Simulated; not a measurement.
## Run report: CoO, single-point calculation

- system: CoO (R-3m, 2 atoms in the cell)
- method: DFT r2SCAN+U, scalar-relativistic, plane waves, PAW, Ueff = 3.32 eV on Co d, no spin polarisation

The structure derives from a Materials Project entry. It belongs to a series of runs on one base structure; here: volume nm: 0.8 V/V0. Figures and captions count atoms from 1; the log counts them from 0 in places.

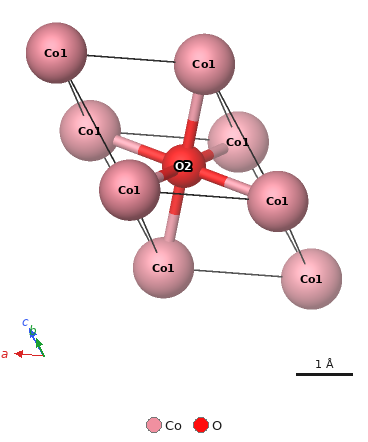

The input geometry (ball-and-stick view of the cell of the calculation, seen at an oblique angle; atoms are numbered from 1 in the order of the input). An atom can appear more than once, as a periodic image.

The input
```yaml
crystal:
  lattice:
    - [1.3975541254, 0.8068782505, 2.2650274965]
    - [-1.3975541254, 0.8068782505, 2.2650274965]
    - [0.0, -1.6137565011, 2.2650274965]
  atoms:
    - { symbol: Co, position: [0.0, 0.0, 0.0] }
    - { symbol: O, position: [0.5, 0.5, 0.5] }
basis:
  ecutwfc: 500
kpoints:
  mp_grid: { grid: [12, 12, 12] }
hamiltonian:
  xc: r2scan
  hubbard: { sites: [{ species: Co, l: d, u_eff: 3.32 }] }
scf:
  occupations: { method: gaussian, width: 0.02 }
output:
  forces: true
  stress: true
  eigenvalues: true
```

Run as:
```bash
dft run input.yaml --threads 1 --pin off --max-ram 2560MiB --backend cpu --events-out ev --progress --plain --runs-dir out
```

What the program printed
```
Co: projections on atomic orbitals take those of the free atom [Ne] 3s2 3p6 3d7 4s2, of charge +0.00 (hamiltonian.pseudopotentials.projection_atoms); the dataset's partial waves leave at most 1.4e-6 of an orbital's norm unspanned inside its sphere
O: projections on atomic orbitals take those of the free atom [He] 2s2 2p4, of charge +0.00 (hamiltonian.pseudopotentials.projection_atoms); the dataset's partial waves leave at most 1.9e-8 of an orbital's norm unspanned inside its sphere
Engine: dft, x86_64-unknown-linux-gnu
Pseudopotentials: kind: paw
Pseudopotential: Co, paw, valence charge 17, recommended cutoff 500 eV (meta_gga), Co.paw
Pseudopotential: O, paw, valence charge 6, recommended cutoff 500 eV (meta_gga), O.paw
Functional definition: r2SCAN
  parameter k0 = 0.174
  parameter k1 = 0.065
  parameter a1 = 4.9479
  exchange = r2scan_x(k0 = k0, k1 = k1, a1 = a1)
  correlation = r2scan_c
Crystal: 2 atoms, lattice volume = 15.325 Å³
Basis set: ecut = 500 eV, 387 PW (Γ), exchange–correlation on 96×96×96 points (64 copies of the dense FFT grid, shifted against one another)
Bands: 16, of which v1, the nominal top of the filled ones, is band 12 counted from 1 (11 counted from 0)
Symmetry: 12 space group operations
Space group: R-3m (ITA 166), of the structure as read, at distance tolerance 2.5e-5 Å
k-points: 189 of 1728
Non-local potential: Co, projectors of the file, l = 0: 3, l = 1: 2, l = 2: 3, l = 3: 1
Non-local potential: O, projectors of the file, l = 0: 2, l = 1: 2, l = 2: 1
PAW form: soft (Blöchl's): semilocal exchange-correlation on the pseudo side does not see the compensation charge
PAW frozen core: Co, regenerated for the run's functional (the file was generated under x = pbe(κ = 0.804, μ = 0.2195149727645171), c = pbe(β = 0.06672455060314922))
PAW frozen core: O, regenerated for the run's functional (the file was generated under x = pbe(κ = 0.804, μ = 0.2195149727645171), c = pbe(β = 0.06672455060314922))
PAW one-centre angular grid: Co, 590 points (default); XC on 160 Gauss nodes
PAW one-centre angular grid: O, 302 points (default); XC on 160 Gauss nodes
Initial density: superposition of atomic densities (chi_scale 0.1, normalization cell, long waves kept (reshape's long-wave potential 0.00 eV rms))
Initial wavefunctions: pseudopotential atomic-orbital guess
Functional: x = r2scan, c = r2scan; τ floored in thin density (d = 2e-4 eV/Å³)
SCF iter   1: F=—  HF=-5698.062349 eV  |F-HF|=—  |Δ(HF+E_count)|=         —  Δρ=4.62e-1  dr2=2.43e1  dr2_τ=3.24e-1  ethr=3.10e-3  ⟨swp⟩=5.0  Hψ=13551  notcnv=0
preconditioner: auto → none  [insulator: Δε(μ)=0.027 eV  Ē_g=15.505 eV  σ=0.020 eV  W_gap=0.51  n_scr=8 (ndim 8)  ℏωp=36.7 eV  f_vac=0.000  D(μ)=1.25/eV (n_scr^D=14)  ε∞_Penn≈6.6]
SCF iter   2: F=—  HF=-5707.212148 eV  |F-HF|=—  |Δ(HF+E_count)|=    9.15e0  Δρ=7.50e-1  dr2=5.44e1  dr2_τ=2.77e0  ethr=3.10e-3  ⟨swp⟩=4.0  Hψ=9457  notcnv=0  defer=98  recentre
SCF iter   3: F=—  HF=-5696.107451 eV  |F-HF|=—  |Δ(HF+E_count)|=    1.11e1  Δρ=1.13e-1  dr2=7.46e-1  dr2_τ=8.11e-2  ethr=3.10e-3  ⟨swp⟩=3.8  Hψ=8746  notcnv=0  defer=104
SCF iter   4: F=—  HF=-5696.880124 eV  |F-HF|=—  |Δ(HF+E_count)|=   7.73e-1  Δρ=5.03e-2  dr2=2.67e-1  dr2_τ=4.64e-2  ethr=3.10e-3  ⟨swp⟩=2.2  Hψ=6785  notcnv=0  defer=88
SCF iter   5: F=—  HF=-5696.892114 eV  |F-HF|=—  |Δ(HF+E_count)|=   1.20e-2  Δρ=4.58e-2  dr2=2.49e-1  dr2_τ=6.00e-3  ethr=1.16e-3  ⟨swp⟩=2.2  Hψ=6080  notcnv=0  defer=88
SCF iter   6: F=—  HF=-5696.857573 eV  |F-HF|=—  |Δ(HF+E_count)|=   3.45e-2  Δρ=1.87e-2  dr2=4.42e-2  dr2_τ=1.72e-3  ethr=1.08e-3  ⟨swp⟩=2.0  Hψ=3696  notcnv=0  defer=88
SCF iter   7: F=—  HF=-5696.852207 eV  |F-HF|=—  |Δ(HF+E_count)|=   5.37e-3  Δρ=6.81e-3  dr2=5.94e-3  dr2_τ=2.17e-4  ethr=1.92e-4  ⟨swp⟩=2.0  Hψ=5245  notcnv=0  defer=88
SCF iter   8: F=—  HF=-5696.851553 eV  |F-HF|=—  |Δ(HF+E_count)|=   6.55e-4  Δρ=2.12e-3  dr2=5.45e-4  dr2_τ=2.35e-5  ethr=2.58e-5  ⟨swp⟩=2.7  Hψ=4479  notcnv=0  defer=88
SCF iter   9: F=—  HF=-5696.851488 eV  |F-HF|=—  |Δ(HF+E_count)|=   6.43e-5  Δρ=3.79e-4  dr2=1.64e-5  dr2_τ=5.65e-7  ethr=2.37e-6  ⟨swp⟩=2.5  Hψ=4175  notcnv=0  defer=88
SCF iter  10: F=—  HF=-5696.851483 eV  |F-HF|=—  |Δ(HF+E_count)|=   5.15e-6  Δρ=5.48e-5  dr2=3.73e-7  dr2_τ=1.23e-8  ethr=7.13e-8  ⟨swp⟩=2.5  Hψ=4439  notcnv=0  defer=88
SCF iter  11: F=-5696.851483 eV  HF=-5696.851483 eV  |F-HF|=1.55e-11  |Δ(HF+E_count)|=   4.11e-8  Δρ=5.66e-7  dr2=2.82e-11  dr2_τ=3.42e-12  ethr=4.35e-10  ⟨swp⟩=7.5  Hψ=15146  notcnv=0
SCF 1 converged in 11 iterations: F = -5696.851483 eV  dr2 = 2.82e-11
  greatest PAW one-centre occupation: 1.005 electrons in one spin orbital (limit 2), on the Co atom at site 0 (counted from 0), in its partial waves of l = 1
```

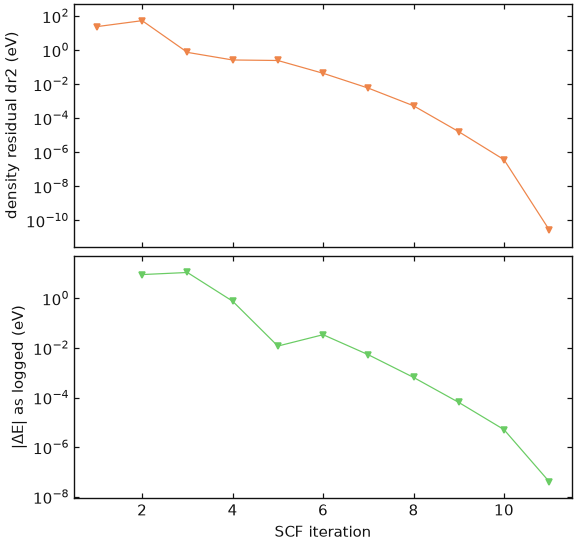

Convergence of the self-consistent field: density residual dr2 and size of the energy change against the SCF iteration. The residual comes down, with one marked jump up, by a factor of about 2, at step 2.

```
SCF converged after 11 iterations
Free energy (F): -5696.851483 eV
Harris-Foulkes:  -5696.851483 eV  (|F-HF|=1.55e-11)
Internal energy: -5696.850790 eV  (E = F + TS)
E sigma→0 (E₀):  -5696.851136 eV
Entropy (-TS):   -0.000694 eV (-0.347 meV/atom)
Fermi energy:    19.341796 eV
--- Per-component energies (eV) ---
  E_band       = -235.811405
  E_kinetic    = 631.240888
  E_local      = -3092.942750  (includes V_loc(G=0)·N_el)
  E_nonlocal   = 519.808079
  E_hartree    = 1291.647570
  E_xc         = -229.869804
  E_vxc        = -332.691965  (∫ρ·V_xc dr)
  E_hubbard    = 1.667405  (on-site DFT+U / exact-exchange correction)
  E_vhub       = -9.309671  (the Hubbard potential's part of the band-sum identity)
  E_paw        = -1691.254408  (= ΣΔE_a)
  E_vpaw       = -555.699995  (= ΣTr[D̂ρ^β])
  E_aug_tail   = 0.001226  (compensation charges beyond the density's cutoff)
  E_vtau       = 20.487838  (kinetic-family band-sum trace: ∫τ·v_τ [+ j·A + Jᵃ·Aᵃ] dr)
  E_ewald      = -3126.821850
  E_core_change = -0.327147  (= ΣΔE_core)
  E_smearing   = -0.000694  (= −TS)
  E_closure    = 0.000000  (closes the sum)
  Σ components = -5696.851483   (vs F -5696.851483, Δ=0.00e0)
--- Forces (eV/Å), atoms counted from 1 ---
  atom   1  Co     0.00000000     0.00000000     0.00000000
  atom   2  O     -0.00000000    -0.00000000     0.00000000
  max |Σ_I F_I| component: 5.26e-30 eV/Å
--- Stress (GPa, compression-positive) ---
       29.164202       0.000000       0.000000
        0.000000      29.164202      -0.000000
       -0.000000      -0.000000      30.693510
  P = ⅓ Tr σ = 29.6740 GPa (296.740 kbar)
--- Band table (eV; the first three rows and the last of 189) ---
  k-point 0: bands = ["-79.6815", "-41.5745", "-41.5745", "-41.5651", "-5.0193", "14.2040", "14.2040", "14.2636", "14.5735", "14.5735", "14.6240", "17.8557", "17.8557", "22.0083", "37.2266", "39.8698"]
  k-point 1: bands = ["-79.6806", "-41.5817", "-41.5753", "-41.5665", "-4.9151", "13.3049", "13.7656", "13.8194", "14.8047", "14.8472", "15.0560", "18.1983", "18.1986", "22.4655", "36.1813", "39.7168"]
  k-point 2: bands = ["-79.6784", "-41.6022", "-41.5776", "-41.5693", "-4.6200", "11.9097", "13.0604", "13.1154", "15.0981", "15.1387", "15.4499", "18.9874", "18.9894", "23.5356", "34.3694", "38.9878"]
  k-point 188: bands = ["-79.6702", "-41.6812", "-41.5882", "-41.5882", "-3.1350", "7.9496", "11.3566", "11.3566", "16.0828", "16.0828", "16.7279", "21.4806", "21.4806", "25.1499", "31.7123", "34.8080"]
Occupation matrices written to [file]
```

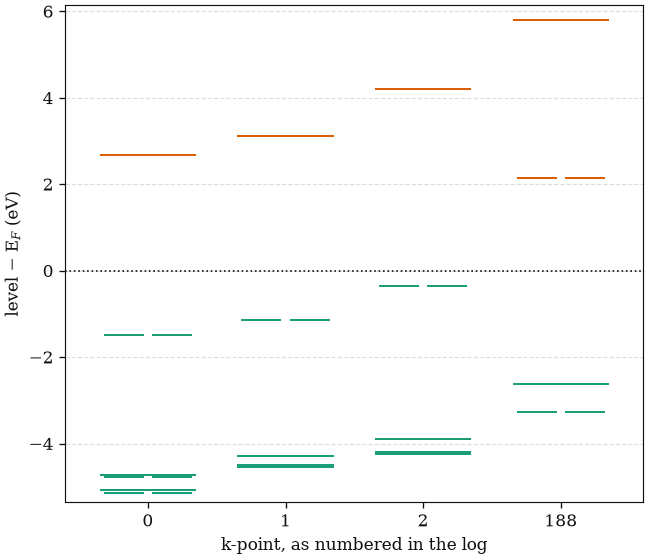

Kohn–Sham levels near the Fermi level (dotted) at the few k-points that the log prints; levels within 0.02 eV of each other stand side by side. The system is metallic on the full mesh.

Key numbers

```tsv
quantity	value
outcome	converged
space group (tolerance 0.01 Å)	R-3m (166)
electrons treated	23
free energy	−5696.8515 eV
Fermi energy	19.342 eV
gap on the k-point mesh	none (metallic)
pressure	29.67 GPa
largest force (length of the vector)	under 0.001 eV/Å
hardware	1 thread of AMD EPYC (Zen 5), 32 GiB of memory available, shared host
wall time	4.2 s
peak memory	0.49 GiB
```

The run has no spin polarisation, so a magnetic state may lie lower. The cell is under a pressure of 30 GPa at this level, so it is not at its equilibrium volume.
